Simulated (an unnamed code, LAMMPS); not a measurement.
# Relaxing water on graphene, from a frame at 360 K (186 atoms)

Wanted: the relaxed structure of water on graphene, from a frame at 360 K (186 atoms) and its electronic structure.

Main program and level: unnamed code; Kohn-Sham DFT, PBE+D4, PAW (set soft_2), plane waves.

**1. The starting structure**

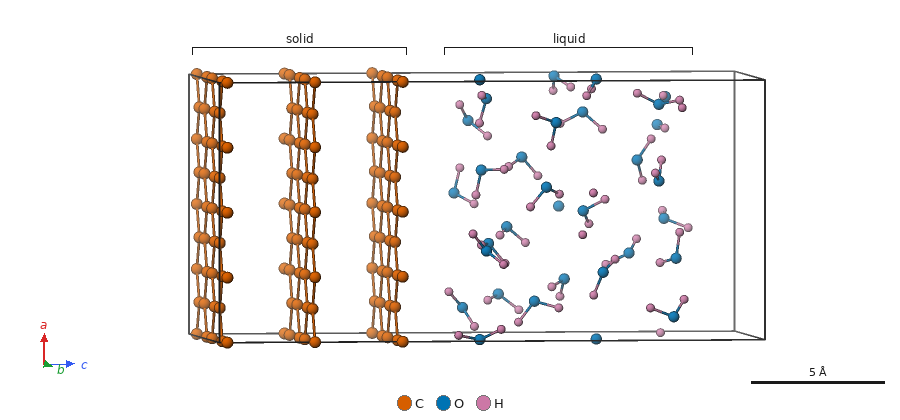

The cell as given, from the side, with the c axis across the page (carbon orange, oxygen blue, hydrogen pink). Bonds to atoms that aren't drawn are left out. Some periodic images of atoms are drawn too.

The cell holds 186 atoms: 96 C, 30 O and 60 H. Its edges and angles: a = 9.840 Å, b = 8.522 Å, c = 20.835 Å, α = 90.0°, β = 90.0°, γ = 90.0°. It derives from C (3 layer(s) of graphene, 4 x 2 rectangular cells, a = 2.46 A). 30 H2O placed at random, at 0.997 g/cm³, on a fixed slab of 3 layer(s) of graphene, 4 x 2 rectangular cells, a = 2.46 Å, filling the gap to the slab's periodic image; overlaps pushed apart, then 10 ps at 400 K with SPC/E water (Berendsen, Grigera and Straatsma, J. Phys. Chem. 91, 6269 (1987)); UFF radii (Rappe et al., J. Am. Chem. Soc. 114, 10024 (1992)) and scaled formal charges on the fixed solid. Snapshot after 20 ps at 360 K and fixed volume. Regions: solid, 96 atoms (96 C); liquid, 90 atoms (30 O and 60 H).

Limits known from the start: The network of contacts between molecules at the start is that of the classical potential that made the cell.

**2. Single point at the start**

A single point comes first, to see the forces before anything moves.

Input file input.yaml:

```yaml
crystal:
  lattice:
    - [9.84, 0.0, 0.0]
    - [0.0, 8.52169, 0.0]
    - [0.0, 0.0, 20.83467]
  atoms:
    - { symbol: C, position: [0.0, 0.0, 0.0] }
    - { symbol: C, position: [0.125, 0.08333, 0.0] }
    - { symbol: C, position: [0.125, 0.25, 0.0] }
    - { symbol: C, position: [0.0, 0.33334, 0.0] }
    [... 176 atom lines left out ...]
    - { symbol: O, position: [0.36258, 0.60122, 0.50117] }
    - { symbol: H, position: [0.28523, 0.58958, 0.53193] }
    - { symbol: H, position: [0.36055, 0.70864, 0.48187] }
    - { symbol: O, position: [0.644, 0.56286, 0.48998] }
    - { symbol: H, position: [0.64862, 0.63455, 0.52792] }
    - { symbol: H, position: [0.54729, 0.53272, 0.4819] }
kpoints:
  mp_grid: { grid: [2, 2, 1] }
hamiltonian:
  xc: pbe
  dispersion: d4
scf:
  occupations: { method: gaussian, width: 0.025 }
output:
  forces: true
```

On the command line:

```console
dft run input.yaml --threads 4 --pin off --max-ram 8192MiB --backend cpu --events-out ev --progress --plain --runs-dir out
```

Elapsed: 81 s, on 4 threads of Arm Neoverse V2, shared host; peak memory 5.3 GiB.

The program notes that it cut back its work space to fit the memory limit.

Read from the output:

| Quantity | Value |
| --- | --- |
| free energy | -42093.0711 eV |
| free energy per atom | -226.3068 eV/atom |
| SCF cycles | 9 |
| r.m.s. force component | 0.3888 eV/Å |
| longest force | 1.64 eV/Å |
| Fermi energy | 3.398 eV |

The r.m.s. force component of 0.39 eV/Å sets the starting point.

Length of the force by element:

| element | coordination | atoms | mean length of the force (eV/Å) | spread | least | most |
| --- | --- | --- | --- | --- | --- | --- |
| C | all | 96 | 0.0562 | 0.0232 | 0.0115 | 0.149 |
| H | all | 60 | 1.04 | 0.312 | 0.247 | 1.64 |
| O | all | 30 | 0.618 | 0.276 | 0.179 | 1.27 |

**3. Relaxation**

With the cell held, the atoms are moved downhill towards a nearby minimum.

Changes to input.yaml since step 2:

```diff
@@ -16 +16,4 @@
   forces: true
+relax:
+  f_tol: 0.05
+  max_steps: 60
```

Elapsed: 40 min, on 4 threads; peak memory 5.5 GiB.

Relaxation path (22 of 34):

| step | energy less that of the first step (eV) | largest force component (eV/Å) |
| --- | --- | --- |
| 1 | 0.0000 | 1.5081 |
| 3 | -3.0293 | 2.0240 |
| 4 | -3.4973 | 1.5902 |
| 6 | -4.1912 | 0.6403 |
| 7 | -4.4309 | 0.5598 |
| 9 | -4.7766 | 0.6425 |
| 10 | -4.8864 | 0.5536 |
| 12 | -5.1355 | 0.4697 |
| 14 | -5.3052 | 0.2956 |
| 15 | -5.3488 | 0.4502 |
| 17 | -5.4533 | 0.1462 |
| 18 | -5.5062 | 0.2881 |
| 20 | -5.5775 | 0.9422 |
| 21 | -5.6369 | 0.0811 |
| 23 | -5.6788 | 0.7690 |
| 25 | -5.7472 | 0.2310 |
| 26 | -5.7512 | 0.2694 |
| 28 | -5.7657 | 0.0245 |
| 29 | -5.7657 | 0.0247 |
| 31 | -5.7725 | 0.0783 |
| 32 | -5.7740 | 0.0820 |
| 34 | -5.7757 | 0.0374 |

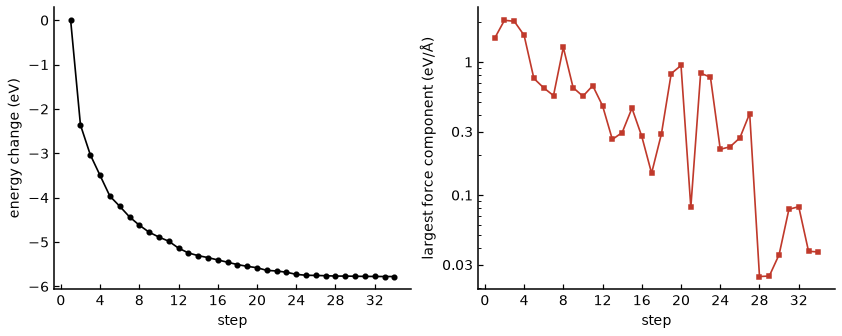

Energy and largest force along the relaxation.

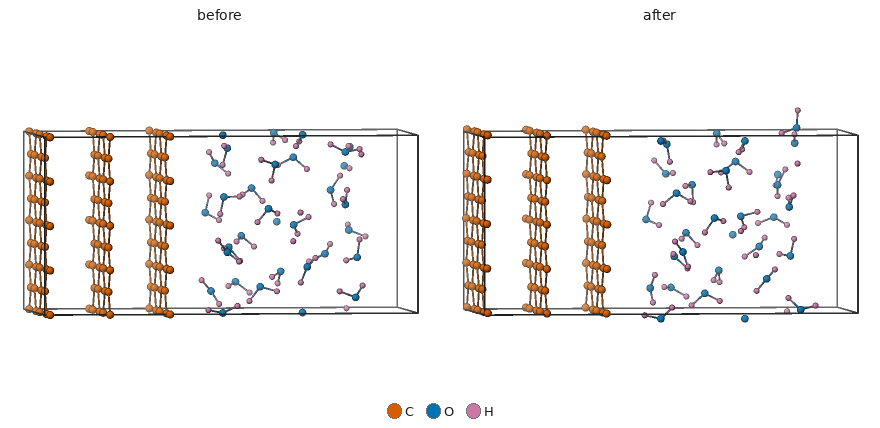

The structure before and after the relaxation, drawn at the same scale. Bonds to atoms that aren't drawn are left out.

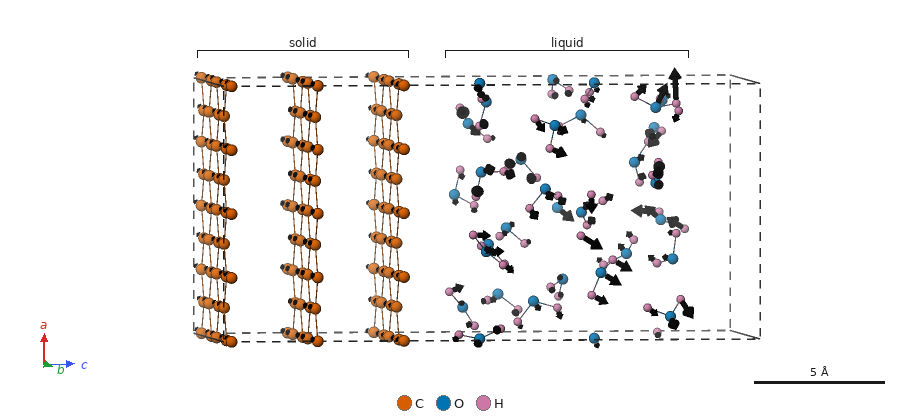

Displacements in the relaxation, scaled; the longest in the cell stands for 2.26 Å. Bonds to atoms that aren't drawn are left out. Some periodic images of atoms are drawn too.

The atoms that moved most (Å):

| atom | dx | dy | dz | length |
| --- | --- | --- | --- | --- |
| H99 | 2.110 | -0.820 | 0.011 | 2.264 |
| H126 | 0.090 | 0.074 | -1.671 | 1.675 |
| H111 | -1.075 | 1.065 | 0.574 | 1.618 |
| H174 | -0.510 | -1.399 | 0.478 | 1.564 |
| H113 | -0.787 | -0.156 | 1.285 | 1.515 |
| H125 | 0.605 | -1.054 | -0.888 | 1.506 |
| O97 | 1.322 | -0.269 | 0.664 | 1.503 |
| H170 | -0.965 | -0.842 | -0.655 | 1.438 |

The relaxation changed the energy by -31.1 meV/atom, and atoms moved by 0.59 Å r.m.s., 2.3 Å at most.

**4. Structure statistics after relaxation**

Bonds before and after, by the cutoffs listed below:

| pair | bonds before | bonds after | mean before (Å) | mean after (Å) | spread before (Å) | spread after (Å) |
| --- | --- | --- | --- | --- | --- | --- |
| C-C | 144 | 144 | 1.420 | 1.420 | 0.000 | 0.001 |
| H-O | 60 | 60 | 1.000 | 0.992 | 0.000 | 0.011 |

Density 1.61 g/cm³, 9.393 Å³ an atom.

g(r), total and by pair (bins of 0.2 Å):

| r (Å) | total | C-C | C-H | C-O | H-H | H-O | O-O |
| --- | --- | --- | --- | --- | --- | --- | --- |
| 0.90 | 2.03 | 0.00 | 0.00 | 0.00 | 0.00 | 19.50 | 0.00 |
| 1.10 | 0.46 | 0.00 | 0.00 | 0.00 | 0.00 | 4.41 | 0.00 |
| 1.30 | 0.00 | 0.00 | 0.00 | 0.00 | 0.00 | 0.00 | 0.00 |
| 1.50 | 3.29 | 10.70 | 0.00 | 0.00 | 3.65 | 0.62 | 0.00 |
| 1.70 | 0.54 | 0.00 | 0.00 | 0.00 | 1.01 | 4.13 | 0.00 |
| 1.90 | 0.23 | 0.00 | 0.00 | 0.00 | 0.20 | 2.00 | 0.00 |
| 2.10 | 0.31 | 0.00 | 0.00 | 0.00 | 2.83 | 0.18 | 0.00 |
| 2.30 | 0.39 | 0.00 | 0.02 | 0.00 | 3.70 | 0.00 | 0.00 |
| 2.50 | 2.14 | 7.10 | 0.04 | 0.00 | 2.12 | 0.00 | 0.70 |
| 2.70 | 0.33 | 0.00 | 0.05 | 0.00 | 0.75 | 0.15 | 8.35 |
| 2.90 | 1.07 | 2.72 | 0.03 | 0.00 | 1.01 | 1.64 | 2.27 |
| 3.10 | 0.53 | 0.00 | 0.07 | 0.08 | 1.08 | 3.62 | 0.31 |
| 3.30 | 0.70 | 0.43 | 0.14 | 0.17 | 1.63 | 3.04 | 0.84 |
| 3.50 | 0.86 | 0.94 | 0.24 | 0.26 | 2.04 | 2.26 | 1.23 |
| 3.70 | 1.98 | 5.40 | 0.24 | 0.34 | 1.88 | 1.64 | 1.72 |
| 3.90 | 0.64 | 0.00 | 0.32 | 0.18 | 2.39 | 1.91 | 2.02 |
| 4.10 | 0.93 | 1.27 | 0.36 | 0.47 | 1.85 | 1.44 | 1.94 |
| 4.30 | 1.71 | 4.14 | 0.41 | 0.36 | 1.86 | 1.67 | 1.75 |
| 4.50 | 0.87 | 0.91 | 0.44 | 0.37 | 1.84 | 1.73 | 1.99 |
| 4.70 | 0.61 | 0.00 | 0.34 | 0.43 | 1.68 | 1.73 | 2.67 |
| 4.90 | 1.38 | 3.16 | 0.38 | 0.40 | 1.62 | 1.33 | 1.60 |
| 5.10 | 1.54 | 3.72 | 0.43 | 0.45 | 1.32 | 1.44 | 1.85 |
| 5.30 | 0.71 | 0.47 | 0.36 | 0.48 | 1.48 | 1.89 | 1.10 |
| 5.50 | 0.72 | 0.52 | 0.54 | 0.41 | 1.26 | 1.73 | 0.77 |
| 5.70 | 0.74 | 0.68 | 0.43 | 0.39 | 1.66 | 1.52 | 1.09 |
| 5.90 | 0.73 | 0.61 | 0.49 | 0.39 | 1.71 | 1.18 | 1.28 |
| 6.10 | 1.41 | 3.16 | 0.47 | 0.45 | 1.42 | 1.39 | 1.45 |
| 6.30 | 0.73 | 0.51 | 0.48 | 0.55 | 1.55 | 1.28 | 1.75 |

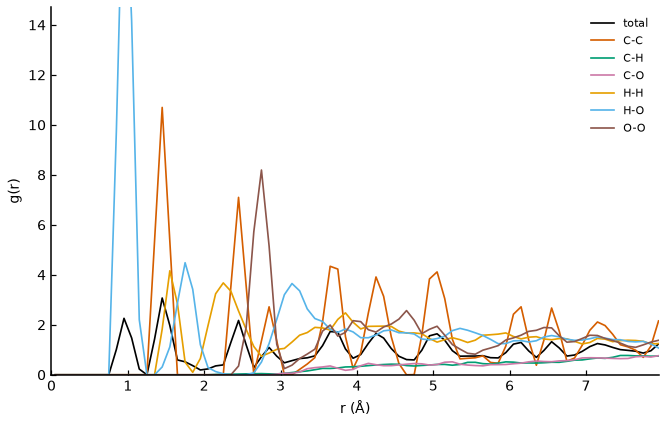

Pair distribution functions, lightly smoothed, with peaks cut at 14.

Bonds by pair of elements; cutoffs follow the first minimum of g(r), held within bounds set by covalent radii, and pairs that aren't listed don't count as bonded:

| pair A-B | cutoff (Å) | bonds | mean length (Å) | spread (Å) | shortest (Å) | B about A | A about B |
| --- | --- | --- | --- | --- | --- | --- | --- |
| C-C | 1.82 | 144 | 1.42 | 0.001 | 1.42 | 3 | 3 |
| H-O | 1.21 | 60 | 0.992 | 0.011 | 0.97 | 1 | 2 |

How many atoms have how many bonded neighbours:

| element | mean | 1 | 2 | 3 |
| --- | --- | --- | --- | --- |
| C | 3 | 0 | 0 | 96 |
| H | 1 | 60 | 0 | 0 |
| O | 2 | 0 | 30 | 0 |

Bond angles, per cent of each kind in bins of 5°:

| angle (°) | C-C-C | H-O-H |
| --- | --- | --- |
| 100–105 | 0.0 | 40.0 |
| 105–110 | 0.0 | 50.0 |
| 110–115 | 0.0 | 10.0 |
| 115–120 | 43.8 | 0.0 |
| 120–125 | 56.2 | 0.0 |

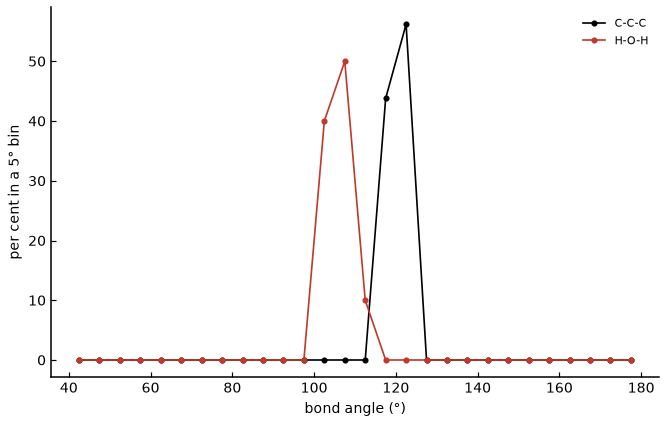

Distributions of the most common bond angles.

Bond angles (no mean is given where the spread exceeds 20°):

| angle | count | mean (°) | spread (°) |
| --- | --- | --- | --- |
| C-C-C | 288 | 120 | 0.1 |
| H-O-H | 30 | 105 | 2.8 |

Hydrogen bonds between water molecules (O–O under 3.5 Å, H–O···O angle under 30°):

| hydrogen bonds to other water | molecules |
| --- | --- |
| 0 | 0 |
| 1 | 0 |
| 2 | 0 |
| 3 | 10 |
| 4 | 18 |
| 5 | 2 |

Rings of the network by King's shortest-path rule, up to 12 atoms, one path for each pair of neighbours; H, halogens, alkali and alkaline-earth atoms are left out, and the last column divides by all other atoms, bonded or not:

| ring size (atoms) | rings | per network atom |
| --- | --- | --- |
| 6 | 48 | 0.381 |

By these cutoffs all C atoms have 3, all H atoms have 1 and all O atoms have 2 bonded neighbours. The C-C-C angle averages 120° with a spread of 0.1°. The 30 water molecules hold 3.73 hydrogen bonds each to other water on average, with a mean O–O distance of 2.75 Å. All rings counted have 6 atoms.

**5. Single point at the relaxed geometry**

The electronic structure is read at the final geometry, in a run of its own.

Input file input.yaml:

```yaml
crystal:
  lattice:
    - [9.84, 0.0, 0.0]
    - [0.0, 8.52169, 0.0]
    - [0.0, 0.0, 20.83467]
  atoms:
    - { symbol: C, position: [0.01126, 0.99648, 0.99379] }
    - { symbol: C, position: [0.13635, 0.08003, 0.99337] }
    - { symbol: C, position: [0.13625, 0.2467, 0.9941] }
    - { symbol: C, position: [0.01132, 0.32995, 0.99535] }
    [... 176 atom lines left out ...]
    - { symbol: O, position: [0.31069, 0.59248, 0.516] }
    - { symbol: H, position: [0.24288, 0.59883, 0.5513] }
    - { symbol: H, position: [0.32827, 0.70521, 0.50722] }
    - { symbol: O, position: [0.66858, 0.65279, 0.51888] }
    - { symbol: H, position: [0.62468, 0.72128, 0.55203] }
    - { symbol: H, position: [0.60676, 0.65126, 0.48263] }
kpoints:
  mp_grid: { grid: [2, 2, 1] }
hamiltonian:
  xc: pbe
  dispersion: d4
scf:
  occupations: { method: gaussian, width: 0.025 }
output:
  forces: true
  stress: true
  populations: true
  dos:
    method: { smearing: { sigma: 0.1 } }
    de: 0.1
    projected: { site_lists: { C: [C], H: [H], O: [O] } }
  eigenvalues: true
  write_density: true
  write_potential: true
  volumetric_format: npy
  elf: true
```

It took 3.7 min on 4 threads; peak memory 5.5 GiB; 14 min of CPU time.

Read from the output:

```yaml
free_energy: -42098.8468 eV
free_energy_per_atom: -226.3379 eV/atom
scf_cycles: 9
pressure: 0.05814 GPa
r_m_s_force_component: 0.00465 eV/Å
longest_force: 0.05165 eV/Å
fermi_energy: 3.495 eV
spilling_of_the_projection: 0.009721
```

Löwdin charges by element (they lack the spilled electrons, 0.033 e an atom on average):

| element | coordination | atoms | mean charge (e) | spread | least | most |
| --- | --- | --- | --- | --- | --- | --- |
| C | all | 96 | 0.0363 | 0.0074 | 0.0063 | 0.0541 |
| H | all | 60 | 0.387 | 0.0087 | 0.372 | 0.421 |
| O | all | 30 | -0.688 | 0.0126 | -0.711 | -0.665 |

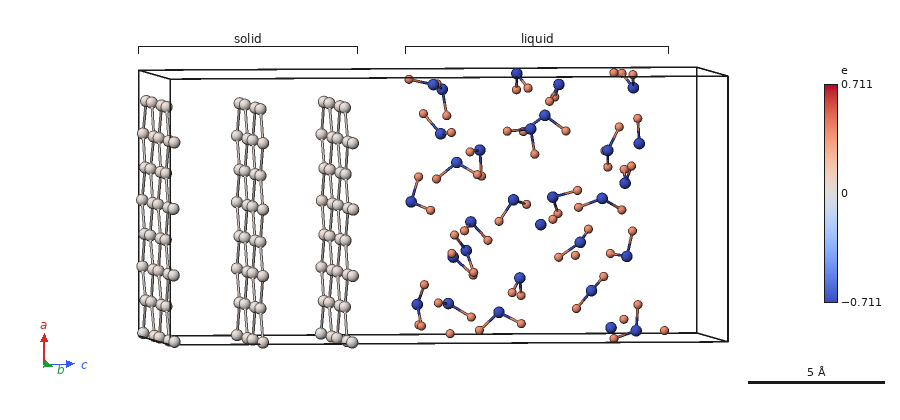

Atoms coloured by Löwdin charge. Bonds to atoms that aren't drawn are left out. Some periodic images of atoms are drawn too.

By region:

| region | atoms | mean length of the force (eV/Å) |
| --- | --- | --- |
| solid | 96 | 0.003 |
| liquid | 90 | 0.008 |

States in the cell by windows of 1 eV, zero at the Fermi level; the larger projections on atomic orbitals stand beside the total:

| from (eV) | to (eV) | total | C p | O p | H s | C s |
| --- | --- | --- | --- | --- | --- | --- |
| -14 | -13 | 14.2 | 8.7 | 0.0 | 0.0 | 5.3 |
| -13 | -12 | 17.0 | 11.3 | 0.0 | 0.0 | 5.6 |
| -12 | -11 | 7.6 | 5.2 | 0.0 | 0.0 | 2.3 |
| -11 | -10 | 22.2 | 16.0 | 0.0 | 0.0 | 6.0 |
| -10 | -9 | 51.2 | 14.3 | 23.5 | 9.8 | 2.9 |
| -9 | -8 | 41.8 | 13.7 | 18.3 | 7.4 | 1.9 |
| -8 | -7 | 43.5 | 35.3 | 2.9 | 0.5 | 3.9 |
| -7 | -6 | 63.4 | 43.8 | 13.9 | 1.9 | 1.2 |
| -6 | -5 | 55.7 | 30.9 | 19.7 | 1.5 | 0.8 |
| -5 | -4 | 41.4 | 25.7 | 13.5 | 0.5 | 0.4 |
| -4 | -3 | 76.6 | 25.0 | 50.7 | 0.2 | 0.0 |
| -3 | -2 | 29.5 | 21.7 | 7.6 | 0.0 | 0.0 |
| -2 | -1 | 7.9 | 7.8 | 0.0 | 0.0 | 0.0 |
| -1 | 0 | 3.2 | 3.2 | 0.0 | 0.0 | 0.0 |
| 0 | 1 | 4.9 | 4.9 | 0.0 | 0.0 | 0.0 |
| 1 | 2 | 15.6 | 15.0 | 0.0 | 0.0 | 0.0 |
| 2 | 3 | 18.0 | 15.2 | 0.1 | 1.3 | 0.0 |
| 3 | 4 | 17.4 | 11.5 | 0.3 | 2.8 | 0.0 |
| 4 | 5 | 19.7 | 8.5 | 0.7 | 4.5 | 0.0 |

Between -22 and -14 eV lie 149 more states.

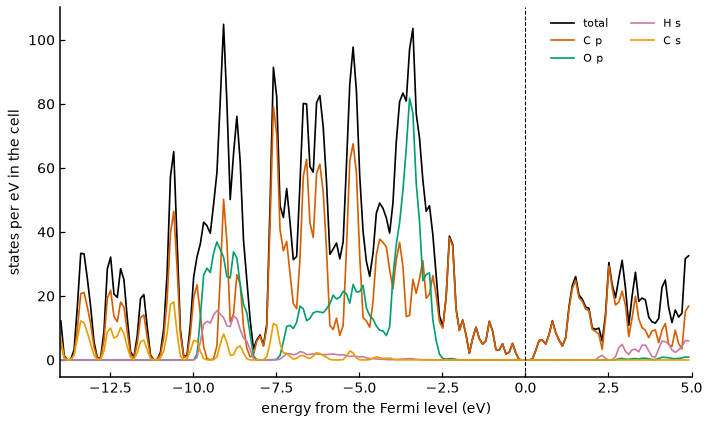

Total and projected density of states, with the broadening of the input.

The levels nearest the highest filled one (over half full), pooled over k-points and spins:

| level less the highest filled one (eV) | occupation |
| --- | --- |
| -0.594 | 2 |
| -0.583 | 2 |
| -0.322 | 2 |
| -0.308 | 2 |
| -0.0054 | 2 |
| 0 | 2 |
| 0.777 | 0 |
| 0.784 | 0 |
| 0.932 | 0 |
| 0.942 | 0 |
| 1.14 | 0 |
| 1.15 | 0 |

Planar average of the electrostatic potential energy along the normal, with the Fermi level as zero, after a running mean with a triangular window 4 Å wide at its base:

| height (Å) | potential energy (eV) |
| --- | --- |
| 0.0 | -8.53 |
| 0.9 | -4.68 |
| 1.6 | -3.35 |
| 2.5 | -6.07 |
| 3.3 | -8.63 |
| 4.2 | -4.76 |
| 4.9 | -3.38 |
| 5.8 | -6.05 |
| 6.7 | -8.68 |
| 7.4 | -5.22 |
| 8.2 | -0.08 |
| 9.1 | 1.65 |
| 10.0 | 0.21 |
| 10.7 | -0.55 |
| 11.6 | -0.37 |
| 12.4 | 0.13 |
| 13.3 | 0.22 |
| 14.0 | 0.25 |
| 14.9 | 0.49 |
| 15.8 | 0.37 |
| 16.5 | -0.01 |
| 17.4 | 0.12 |
| 18.2 | 1.27 |
| 19.1 | -0.81 |
| 19.8 | -4.95 |
| 20.7 | -8.66 |

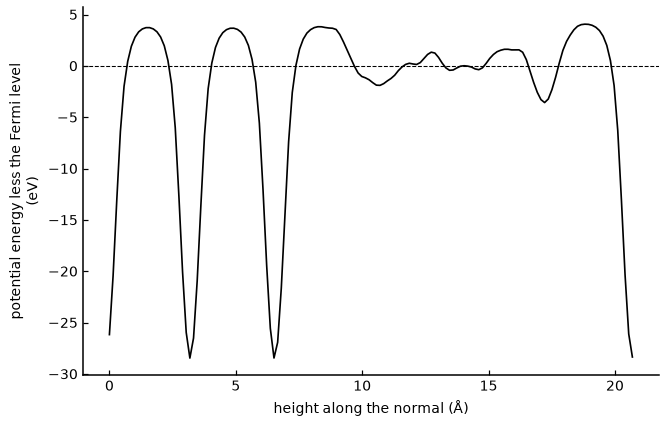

Planar average of the electrostatic potential energy; the dashed line is the Fermi level.

Mean Löwdin charges: C +0.04, H +0.39, O -0.69 e (they miss 0.97 % of the electrons, so they add up to more than the cell's charge).

**6. What came out**

| Property | Result |
| --- | --- |
| energy change in the relaxation | -31.05 meV/atom |
| r.m.s. displacement | 0.587 Å |
| largest displacement | 2.264 Å |
| free energy per atom | -226.3379 eV/atom |
| pressure | 0.05814 GPa |
| r.m.s. force component | 0.00465 eV/Å |
| wall time of the 3 DFT runs | 45 min |

What this shows: Relaxation lowers the energy by 31.1 meV/atom and moves atoms by 0.59 Å r.m.s.; the r.m.s. force component goes from 0.39 to 0.0046 eV/Å. By the final cutoffs no bond was broken or made. First to last step the energy falls by 5.776 eV; the largest move, 2.26 Å, is that of H99. The H-O bonds change most in mean length: from 1.000 Å (spread 0.000) to 0.992 Å (spread 0.011). With the cutoffs above, all C atoms have 3, all H atoms have 1 and all O atoms have 2 bonded neighbours. The 30 water molecules hold 3.73 hydrogen bonds each to other water on average, with a mean O–O distance of 2.75 Å. No gap is quoted: the bands of a honeycomb sheet meet or nearly meet at one point of the zone, so the spacing of levels depends on whether the mesh holds it and on how the neighbours disturb the sheet.

What to keep in mind: The network of contacts between molecules at the start is that of the classical potential that made the cell; in DFT atoms moved by 0.59 Å r.m.s.

[Logs are printed without paths, hosts, clocks, repeated set-up lines and the standing remarks that a program may print on its own settings, such as how far it seeks lower states.]

[Hosts, paths, dates, database ids (printed as entryN), source tags and the programs' standing remarks are cut or masked in the printed files.]
